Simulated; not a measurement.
**Geometry relaxation of ScSi2H2 (part 1 of 2)**

The run: geometry relaxation of ScSi2H2 (P6/mmm, 5 atoms in the cell). Method and program: DFT r2SCAN, scalar-relativistic, plane waves, PAW, no spin polarisation.

The structure derives from an entry of the Crystallography Open Database. It belongs to a series of runs on one base structure; here: 2 H put on empty site 1 of 1 host cells, relaxed.

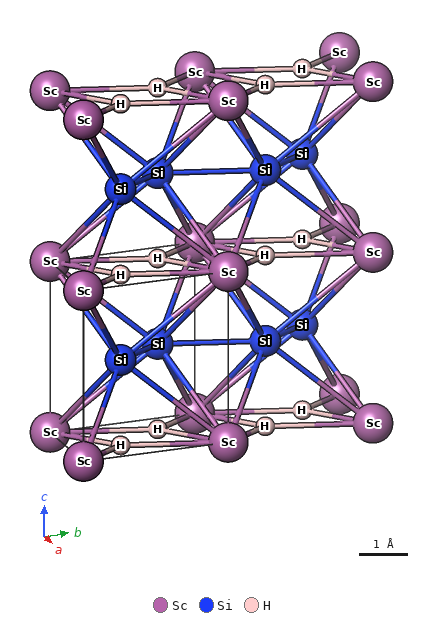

*The structure as given in the input (ball-and-stick view of the cell of the calculation, repeated 1 × 2 × 2, seen slightly off an axis).*

**Input file**
```yaml
crystal:
  lattice:
    - [3.9961442977, 0.0, 0.0]
    - [-1.9980721488, 3.460762479, 0.0]
    - [0.0, 0.0, 3.6493237741]
  atoms:
    - { symbol: Sc, position: [0.0, 1.0, 0.0] }
    - { symbol: Si, position: [0.3333333333, 0.6666666667, 0.5] }
    - { symbol: Si, position: [0.6666666667, 0.3333333333, 0.5] }
    - { symbol: H, position: [0.3333333333, 0.6666666667, 0.0] }
    - { symbol: H, position: [0.6666666667, 0.3333333333, 0.0] }
basis:
  ecutwfc: 500
kpoints:
  mp_grid: { grid: [6, 6, 6] }
hamiltonian:
  xc: r2scan
scf:
  occupations: { method: gaussian, width: 0.1 }
output:
  forces: true
  stress: true
  eigenvalues: true
relax:
  adjacent_minimum: "off"
  f_tol: 0.0325
  max_steps: 70
  cell: { stress_tol: 0.24 }
```

Hardware: 2 threads of Intel Xeon @ 2.50GHz (Skylake/Cascade Lake), 16 GiB of memory available, shared host.

Command:
```bash
dft run input.yaml --threads 2 --pin off --max-ram 5120MiB --backend cpu --events-out ev --progress --plain --runs-dir out
```

**Output**
```
Engine: dft, x86_64-unknown-linux-gnu
Pseudopotentials: kind: paw
Pseudopotential: Sc, paw, valence charge 11, recommended cutoff 500 eV (meta_gga), Sc.paw
Pseudopotential: Si, paw, valence charge 4, recommended cutoff 500 eV (meta_gga), Si.paw
Pseudopotential: H, paw, valence charge 1, recommended cutoff 500 eV (meta_gga), H.paw
Functional definition: r2SCAN
  parameter k0 = 0.174
  parameter k1 = 0.065
  parameter a1 = 4.9479
  exchange = r2scan_x(k0 = k0, k1 = k1, a1 = a1)
  correlation = r2scan_c
Crystal: 5 atoms, lattice volume = 50.469 Å³
Basis set: ecut = 500 eV, 1291 PW (Γ), exchange–correlation on 120×120×108 points (64 copies of the dense FFT grid, shifted against one another)
Bands: 16, of which v1, the nominal top of the filled ones, is band 11 counted from 1 (10 counted from 0)
Symmetry: 24 space group operations
Space group: P6/mmm (ITA 191), of the structure as read, at distance tolerance 3.7e-5 Å
k-points: 28 of 216
Non-local potential: Sc, projectors of the file, l = 0: 3, l = 1: 2, l = 2: 3, l = 3: 1
Non-local potential: Si, projectors of the file, l = 0: 2, l = 1: 2, l = 2: 2
Non-local potential: H, projectors of the file, l = 0: 2, l = 1: 1
PAW form: soft (Blöchl's): semilocal exchange-correlation on the pseudo side does not see the compensation charge
PAW frozen core: Sc, regenerated for the run's functional (the file was generated under x = pbe(κ = 0.804, μ = 0.2195149727645171), c = pbe(β = 0.06672455060314922))
PAW frozen core: Si, regenerated for the run's functional (the file was generated under x = pbe(κ = 0.804, μ = 0.2195149727645171), c = pbe(β = 0.06672455060314922))
PAW one-centre angular grid: Sc, 590 points (default); XC on 160 Gauss nodes
PAW one-centre angular grid: Si, 302 points (default); XC on 160 Gauss nodes
PAW one-centre angular grid: H, 302 points (default); XC on 160 Gauss nodes
Initial density: superposition of atomic densities (neutral atoms: chi_scale 0, normalization atom), corrected by the library's trained network
Initial wavefunctions: pseudopotential atomic-orbital guess
Functional: x = r2scan, c = r2scan; τ floored in thin density (d = 2e-4 eV/Å³)
SCF iter   1: F=—  HF=-3449.873786 eV  |F-HF|=—  |Δ(HF+E_count)|=         —  Δρ=1.07e-2  dr2=8.76e-2  dr2_τ=3.50e-2  ethr=1.77e-3  ⟨swp⟩=5.2  Hψ=2524  notcnv=0
preconditioner: auto → none  [metal: Δε(μ)=0.028 eV  Ē_g=8.511 eV  σ=0.100 eV  W_gap=0.15  n_scr=8 (ndim 8)  ℏωp=18.8 eV  f_vac=0.000  D(μ)=3.30/eV (n_scr^D=26)  sad-step TF]
SCF iter   2: F=—  HF=-3449.952472 eV  |F-HF|=—  |Δ(HF+E_count)|=   7.87e-2  Δρ=5.71e-3  dr2=2.30e-2  dr2_τ=5.87e-4  ethr=4.17e-4  ⟨swp⟩=2.1  Hψ=977  notcnv=0  defer=16
SCF iter   3: F=—  HF=-3449.953743 eV  |F-HF|=—  |Δ(HF+E_count)|=   1.27e-3  Δρ=1.38e-3  dr2=8.86e-4  dr2_τ=1.15e-4  ethr=1.10e-4  ⟨swp⟩=2.0  Hψ=652  notcnv=0  defer=16
SCF iter   4: F=—  HF=-3449.953893 eV  |F-HF|=—  |Δ(HF+E_count)|=   1.49e-4  Δρ=4.96e-4  dr2=1.62e-4  dr2_τ=4.64e-6  ethr=4.22e-6  ⟨swp⟩=2.0  Hψ=608  notcnv=0  defer=16
SCF iter   5: F=—  HF=-3449.953907 eV  |F-HF|=—  |Δ(HF+E_count)|=   1.41e-5  Δρ=2.11e-4  dr2=2.70e-5  dr2_τ=4.23e-7  ethr=7.74e-7  ⟨swp⟩=2.5  Hψ=617  notcnv=0  defer=16
SCF iter   6: F=—  HF=-3449.953921 eV  |F-HF|=—  |Δ(HF+E_count)|=   1.38e-5  Δρ=4.86e-5  dr2=1.13e-6  dr2_τ=5.34e-8  ethr=1.28e-7  ⟨swp⟩=2.4  Hψ=658  notcnv=0  defer=16
SCF iter   7: F=-3449.953921 eV  HF=-3449.953921 eV  |F-HF|=1.13e-8  |Δ(HF+E_count)|=   6.95e-7  Δρ=1.18e-5  dr2=8.40e-8  dr2_τ=2.18e-9  ethr=4.76e-10  ⟨swp⟩=5.4  Hψ=2055  notcnv=0
SCF 1 converged in 7 iterations: F = -3449.953921 eV  dr2 = 8.40e-8
  greatest PAW one-centre occupation: 0.998 electrons in one spin orbital (limit 2), on the Sc atom at site 0 (counted from 0), in its partial waves of l = 1
relax step   1: F+E_penalty+E_count = -3449.95392127 eV  Δ(F+E_penalty+E_count) = +0.000e0 eV  max|allowed force component| = 2.147e-16 eV/Å  Δτ_max = 0.0000 Å  P = +11.903 GPa  Ω = 50.469 Å³  (7 SCF iters, dr2 threshold 1.00e-7 eV, accepted)
Crystal: 5 atoms, lattice volume = 55.022 Å³
Basis set: ecut = 500 eV, 1387 PW (Γ), exchange–correlation on 120×120×108 points (64 copies of the dense FFT grid, shifted against one another)
Initial density: handed on by an earlier stage of this run
Initial wavefunctions: those handed on with the density
iter 1 solved again at ethr=3.10e-5 eV; its pass at ethr=3.10e-3 eV (dr2=6.51e-3 eV) is discarded
SCF iter   1: F=—  HF=-3450.027047 eV  |F-HF|=—  |Δ(HF+E_count)|=         —  Δρ=4.10e-3  dr2=6.56e-3  dr2_τ=5.69e-2  ethr=3.10e-5  ⟨swp⟩=1.1  Hψ=2998  notcnv=0
preconditioner: auto → none  [insulator: Δε(μ)=0.109 eV  Ē_g=7.824 eV  σ=0.100 eV  W_gap=0.55  n_scr=8 (ndim 8)  ℏωp=18.0 eV  f_vac=0.000  D(μ)=2.15/eV (n_scr^D=20)  ε∞_Penn≈6.3]
SCF iter   2: F=—  HF=-3450.136494 eV  |F-HF|=—  |Δ(HF+E_count)|=   1.09e-1  Δρ=2.52e-3  dr2=2.74e-3  dr2_τ=4.33e-5  ethr=3.10e-5  ⟨swp⟩=2.0  Hψ=896  notcnv=0
SCF iter   3: F=—  HF=-3450.136842 eV  |F-HF|=—  |Δ(HF+E_count)|=   3.47e-4  Δρ=1.28e-3  dr2=1.39e-3  dr2_τ=3.63e-5  ethr=1.30e-5  ⟨swp⟩=2.3  Hψ=586  notcnv=0
SCF iter   4: F=—  HF=-3450.137028 eV  |F-HF|=—  |Δ(HF+E_count)|=   1.86e-4  Δρ=1.34e-3  dr2=1.56e-3  dr2_τ=7.84e-5  ethr=6.63e-6  ⟨swp⟩=2.0  Hψ=749  notcnv=0
SCF iter   5: F=—  HF=-3450.136749 eV  |F-HF|=—  |Δ(HF+E_count)|=   2.79e-4  Δρ=5.60e-4  dr2=2.52e-4  dr2_τ=2.64e-6  ethr=6.63e-6  ⟨swp⟩=1.6  Hψ=476  notcnv=0
SCF iter   6: F=—  HF=-3450.136701 eV  |F-HF|=—  |Δ(HF+E_count)|=   4.80e-5  Δρ=1.25e-4  dr2=1.11e-5  dr2_τ=1.67e-7  ethr=1.20e-6  ⟨swp⟩=1.8  Hψ=523  notcnv=0
SCF iter   7: F=-3450.136698 eV  HF=-3450.136698 eV  |F-HF|=6.34e-8  |Δ(HF+E_count)|=   2.26e-6  Δρ=1.56e-5  dr2=1.21e-7  dr2_τ=5.77e-9  ethr=2.38e-9  ⟨swp⟩=3.8  Hψ=2163  notcnv=0
SCF 2 converged in 7 iterations: F = -3450.136698 eV  dr2 = 1.21e-7
  greatest PAW one-centre occupation: 0.998 electrons in one spin orbital (limit 2), on the Sc atom at site 0 (counted from 0), in its partial waves of l = 0
relax step   2: F+E_penalty+E_count = -3450.13669836 eV  Δ(F+E_penalty+E_count) = -1.828e-1 eV  max|allowed force component| = 3.478e-16 eV/Å  Δτ_max = 0.0000 Å  P = +1.519 GPa  Ω = 55.022 Å³  energy of the carried Pulay correction = -1.564e-3 eV  (7 SCF iters, dr2 threshold 5.00e-7 eV, accepted)
Crystal: 5 atoms, lattice volume = 55.875 Å³
Basis set: ecut = 500 eV, 1447 PW (Γ), exchange–correlation on 120×120×108 points (64 copies of the dense FFT grid, shifted against one another)
iter 1 solved again at ethr=4.39e-6 eV; its pass at ethr=3.10e-3 eV (dr2=9.21e-4 eV) is discarded
SCF iter   1: F=—  HF=-3450.154401 eV  |F-HF|=—  |Δ(HF+E_count)|=         —  Δρ=1.39e-3  dr2=9.77e-4  dr2_τ=3.02e-3  ethr=4.39e-6  ⟨swp⟩=1.6  Hψ=2733  notcnv=0
preconditioner: auto → none  [metal: Δε(μ)=0.046 eV  Ē_g=7.798 eV  σ=0.100 eV  W_gap=0.25  n_scr=8 (ndim 8)  ℏωp=17.9 eV  f_vac=0.000  D(μ)=2.24/eV (n_scr^D=20)]
SCF iter   2: F=—  HF=-3450.159895 eV  |F-HF|=—  |Δ(HF+E_count)|=   5.49e-3  Δρ=8.29e-4  dr2=3.51e-4  dr2_τ=1.04e-5  ethr=4.39e-6  ⟨swp⟩=2.0  Hψ=759  notcnv=0
SCF iter   3: F=—  HF=-3450.159933 eV  |F-HF|=—  |Δ(HF+E_count)|=   3.76e-5  Δρ=5.85e-4  dr2=3.08e-4  dr2_τ=1.28e-5  ethr=1.67e-6  ⟨swp⟩=2.0  Hψ=732  notcnv=0
SCF iter   4: F=—  HF=-3450.159889 eV  |F-HF|=—  |Δ(HF+E_count)|=   4.40e-5  Δρ=1.28e-4  dr2=1.84e-5  dr2_τ=5.50e-7  ethr=1.47e-6  ⟨swp⟩=2.2  Hψ=554  notcnv=0
SCF iter   5: F=—  HF=-3450.159886 eV  |F-HF|=—  |Δ(HF+E_count)|=   2.25e-6  Δρ=3.26e-5  dr2=5.31e-7  dr2_τ=2.55e-8  ethr=8.75e-8  ⟨swp⟩=2.0  Hψ=553  notcnv=0
SCF iter   6: F=-3450.159886 eV  HF=-3450.159886 eV  |F-HF|=1.58e-8  |Δ(HF+E_count)|=   1.43e-7  Δρ=5.77e-6  dr2=1.25e-8  dr2_τ=8.80e-10  ethr=2.38e-9  ⟨swp⟩=5.1  Hψ=1973  notcnv=0
SCF 3 converged in 6 iterations: F = -3450.159886 eV  dr2 = 1.25e-8
relax step   3: F+E_penalty+E_count = -3450.15988646 eV  Δ(F+E_penalty+E_count) = -2.319e-2 eV  max|allowed force component| = 1.851e-16 eV/Å  Δτ_max = 0.0000 Å  P = -0.169 GPa  Ω = 55.875 Å³  energy of the carried Pulay correction = -1.822e-3 eV  (6 SCF iters, dr2 threshold 5.00e-7 eV, accepted)
Crystal: 5 atoms, lattice volume = 56.576 Å³
Basis set: ecut = 500 eV, 1435 PW (Γ), exchange–correlation on 120×120×108 points (64 copies of the dense FFT grid, shifted against one another)
iter 1 solved again at ethr=3.19e-5 eV; its pass at ethr=3.10e-3 eV (dr2=6.70e-3 eV) is discarded
SCF iter   1: F=—  HF=-3450.140593 eV  |F-HF|=—  |Δ(HF+E_count)|=         —  Δρ=3.55e-3  dr2=6.98e-3  dr2_τ=1.72e-2  ethr=3.19e-5  ⟨swp⟩=1.2  Hψ=2799  notcnv=0
preconditioner: auto → none  [metal: Δε(μ)=0.041 eV  Ē_g=7.744 eV  σ=0.100 eV  W_gap=0.23  n_scr=8 (ndim 8)  ℏωp=17.8 eV  f_vac=0.000  D(μ)=1.87/eV (n_scr^D=20)]
SCF iter   2: F=—  HF=-3450.164425 eV  |F-HF|=—  |Δ(HF+E_count)|=   2.38e-2  Δρ=1.73e-3  dr2=1.28e-3  dr2_τ=5.10e-5  ethr=3.19e-5  ⟨swp⟩=2.0  Hψ=848  notcnv=0
SCF iter   3: F=—  HF=-3450.164845 eV  |F-HF|=—  |Δ(HF+E_count)|=   4.20e-4  Δρ=1.09e-3  dr2=1.06e-3  dr2_τ=3.11e-5  ethr=6.11e-6  ⟨swp⟩=2.7  Hψ=695  notcnv=0
SCF iter   4: F=—  HF=-3450.164733 eV  |F-HF|=—  |Δ(HF+E_count)|=   1.12e-4  Δρ=4.41e-4  dr2=1.47e-4  dr2_τ=7.27e-6  ethr=5.05e-6  ⟨swp⟩=2.8  Hψ=699  notcnv=0
SCF iter   5: F=—  HF=-3450.164726 eV  |F-HF|=—  |Δ(HF+E_count)|=   7.10e-6  Δρ=1.06e-4  dr2=5.01e-6  dr2_τ=1.09e-7  ethr=6.98e-7  ⟨swp⟩=2.0  Hψ=524  notcnv=0
SCF iter   6: F=-3450.164731 eV  HF=-3450.164730 eV  |F-HF|=4.91e-7  |Δ(HF+E_count)|=   4.60e-6  Δρ=2.73e-5  dr2=3.75e-7  dr2_τ=8.94e-9  ethr=2.38e-9  ⟨swp⟩=3.4  Hψ=1937  notcnv=0
SCF 4 converged in 6 iterations: F = -3450.164731 eV  dr2 = 3.75e-7
relax step   4: F+E_penalty+E_count = -3450.16473099 eV  Δ(F+E_penalty+E_count) = -4.845e-3 eV  max|allowed force component| = 1.628e-16 eV/Å  Δτ_max = 0.0000 Å  P = -0.746 GPa  Ω = 56.576 Å³  energy of the carried Pulay correction = -1.982e-3 eV  (6 SCF iters, dr2 threshold 5.00e-7 eV, accepted)
Crystal: 5 atoms, lattice volume = 56.065 Å³
Basis set: ecut = 500 eV, 1459 PW (Γ), exchange–correlation on 120×120×108 points (64 copies of the dense FFT grid, shifted against one another)
iter 1 solved again at ethr=1.15e-5 eV; its pass at ethr=3.10e-3 eV (dr2=2.42e-3 eV) is discarded
SCF iter   1: F=—  HF=-3450.172135 eV  |F-HF|=—  |Δ(HF+E_count)|=         —  Δρ=2.11e-3  dr2=2.48e-3  dr2_τ=5.43e-3  ethr=1.15e-5  ⟨swp⟩=1.4  Hψ=2884  notcnv=0
preconditioner: auto → none  [insulator: Δε(μ)=0.122 eV  Ē_g=7.784 eV  σ=0.100 eV  W_gap=0.55  n_scr=8 (ndim 8)  ℏωp=17.9 eV  f_vac=0.000  D(μ)=1.75/eV (n_scr^D=8)  ε∞_Penn≈6.3]
SCF iter   2: F=—  HF=-3450.179601 eV  |F-HF|=—  |Δ(HF+E_count)|=   7.47e-3  Δρ=1.14e-3  dr2=7.48e-4  dr2_τ=3.54e-5  ethr=1.15e-5  ⟨swp⟩=2.0  Hψ=711  notcnv=0
SCF iter   3: F=—  HF=-3450.179682 eV  |F-HF|=—  |Δ(HF+E_count)|=   8.09e-5  Δρ=8.34e-4  dr2=6.03e-4  dr2_τ=2.19e-5  ethr=3.56e-6  ⟨swp⟩=2.7  Hψ=743  notcnv=0
SCF iter   4: F=—  HF=-3450.179599 eV  |F-HF|=—  |Δ(HF+E_count)|=   8.34e-5  Δρ=1.99e-4  dr2=1.71e-5  dr2_τ=7.25e-7  ethr=2.87e-6  ⟨swp⟩=2.4  Hψ=632  notcnv=0
SCF iter   5: F=—  HF=-3450.179610 eV  |F-HF|=—  |Δ(HF+E_count)|=   1.12e-5  Δρ=5.07e-5  dr2=1.19e-6  dr2_τ=1.71e-8  ethr=8.14e-8  ⟨swp⟩=2.5  Hψ=644  notcnv=0
SCF iter   6: F=-3450.179611 eV  HF=-3450.179611 eV  |F-HF|=1.24e-7  |Δ(HF+E_count)|=   1.45e-6  Δρ=1.43e-5  dr2=1.18e-7  dr2_τ=3.63e-9  ethr=2.38e-9  ⟨swp⟩=5.2  Hψ=2021  notcnv=0
SCF 5 converged in 6 iterations: F = -3450.179611 eV  dr2 = 1.18e-7
relax step   5: F+E_penalty+E_count = -3450.17961147 eV  Δ(F+E_penalty+E_count) = -1.488e-2 eV  max|allowed force component| = 2.961e-16 eV/Å  Δτ_max = 0.0000 Å  P = -0.432 GPa  Ω = 56.065 Å³  energy of the carried Pulay correction = -1.853e-3 eV  (6 SCF iters, dr2 threshold 5.00e-7 eV, accepted)
Crystal: 5 atoms, lattice volume = 55.909 Å³
iter 1 solved again at ethr=1.07e-6 eV; its pass at ethr=3.10e-3 eV (dr2=2.25e-4 eV) is discarded
SCF iter   1: F=—  HF=-3450.180451 eV  |F-HF|=—  |Δ(HF+E_count)|=         —  Δρ=5.90e-4  dr2=2.12e-4  dr2_τ=3.33e-4  ethr=1.07e-6  ⟨swp⟩=2.0  Hψ=2683  notcnv=0
preconditioner: auto → none  [insulator: Δε(μ)=0.130 eV  Ē_g=7.813 eV  σ=0.100 eV  W_gap=0.57  n_scr=8 (ndim 8)  ℏωp=17.9 eV  f_vac=0.000  D(μ)=1.74/eV (n_scr^D=8)  ε∞_Penn≈6.3]
SCF iter   2: F=—  HF=-3450.181004 eV  |F-HF|=—  |Δ(HF+E_count)|=   5.54e-4  Δρ=3.37e-4  dr2=6.56e-5  dr2_τ=3.72e-6  ethr=1.01e-6  ⟨swp⟩=2.0  Hψ=739  notcnv=0
SCF iter   3: F=—  HF=-3450.181009 eV  |F-HF|=—  |Δ(HF+E_count)|=   4.74e-6  Δρ=2.27e-4  dr2=4.38e-5  dr2_τ=1.69e-6  ethr=3.13e-7  ⟨swp⟩=2.1  Hψ=730  notcnv=0
SCF iter   4: F=—  HF=-3450.181004 eV  |F-HF|=—  |Δ(HF+E_count)|=   4.97e-6  Δρ=6.07e-5  dr2=1.67e-6  dr2_τ=7.08e-8  ethr=2.09e-7  ⟨swp⟩=2.2  Hψ=584  notcnv=0
SCF iter   5: F=-3450.181005 eV  HF=-3450.181005 eV  |F-HF|=1.00e-7  |Δ(HF+E_count)|=   6.84e-7  Δρ=1.52e-5  dr2=1.04e-7  dr2_τ=1.62e-9  ethr=2.38e-9  ⟨swp⟩=5.1  Hψ=1988  notcnv=0
SCF 6 converged in 5 iterations: F = -3450.181005 eV  dr2 = 1.04e-7
```

Timing: the r2SCAN cell relaxation behind this (5 atoms in its input) took 15 s (wall time) on 2 threads of Intel Xeon Platinum 8259CL (Skylake/Cascade Lake). The machine was shared with other jobs. The program was a development build.
